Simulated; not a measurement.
# Al_i in Al₂ZnS₄: formation energy and charge states

An Al interstitial, placed in a void with 4 neighbours (Al_i) in Al₂ZnS₄ (Fd3̄m), in a supercell of 56 atoms. The energies are PBEsol results of an electronic-structure code. Formation energies are given with chemical potentials of the pure elements. For Al this is the Al-rich limit, where the defect costs the least; other conditions shift all charge states alike. The solid line is the lowest formation energy, dotted lines continue each charge state, and the slope is the charge.

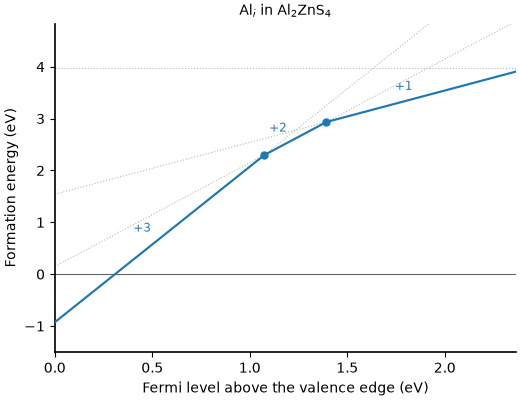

## Read from the plot

1. Where is the level ε(+2/+1)?

## Answers

1. 1.39 eV above the valence edge, which is 0.97 eV below the conduction edge.

Where a line runs below zero the crystal would take up the defect until the Fermi level has moved. Charge states from +3 to 0 were run. Only this site was run; in some charge states another one may be lower. The corrections for finite cell size reach 1.99 eV. PBEsol gives a gap of 2.36 eV, probably less than the measured one, and it can misplace deep levels by several tenths of an eV. Whether Al₂ZnS₄ takes this structure at room conditions isn't tested here.

Unless a measurement is named, the values are calculated.

Measured cost of this study's runs, whether or not they are used above, all on 4 threads of Arm Neoverse V2, shared host:

| run | level | formula | atoms | charge | k-mesh | cutoff | runs | wall time |
| --- | --- | --- | --- | --- | --- | --- | --- | --- |
| relaxation of atoms | PBEsol, spin-polarised | Al17Zn8S32 | 57 | 0 to +2 | 1×1×1 | 420 eV | 3 | 1.9 to 2.4 min each |
| relaxation of atoms | PBEsol | Al17Zn8S32 | 57 | +1 to +3 | 1×1×1 | 420 eV | 2 | 54 to 59 s each |
| relaxation of atoms | PBEsol | Al2ZnS4 | 56 | 0 | 1×1×1 | 420 eV | 1 | 13 s |
| SCF and bands | PBEsol | Al2ZnS4 | 14 | 0 | 5×5×5 | 420 eV | 2 | 23 to 24 s each |
| SCF and fields at the nuclei, from a saved state | PBEsol, spin-polarised | Al17Zn8S32 | 57 | 0 to +2 | 2×2×2 | 420 eV | 3 | 2.1 to 2.4 min each |
| SCF, from a saved state | PBEsol | Al17Zn8S32 | 57 | +1 to +3 | 2×2×2 | 420 eV | 2 | 53 to 57 s each |
| SCF, from a saved state | PBEsol, spin-polarised | Al17Zn8S32 | 57 | 0 | 2×2×2 | 420 eV | 4 | 1.8 to 2.2 min each |
| SCF | PBEsol | Al2ZnS4 | 56 | 0 | 2×2×2 | 420 eV | 1 | 22 s |
| place-levels (post-processing) | PBEsol | Al17Zn8S32 | 57 | 0 | – | – | 1 | 0.5 s |

Each time is that of one step. Some steps read the files of earlier runs, which need not all be listed here.
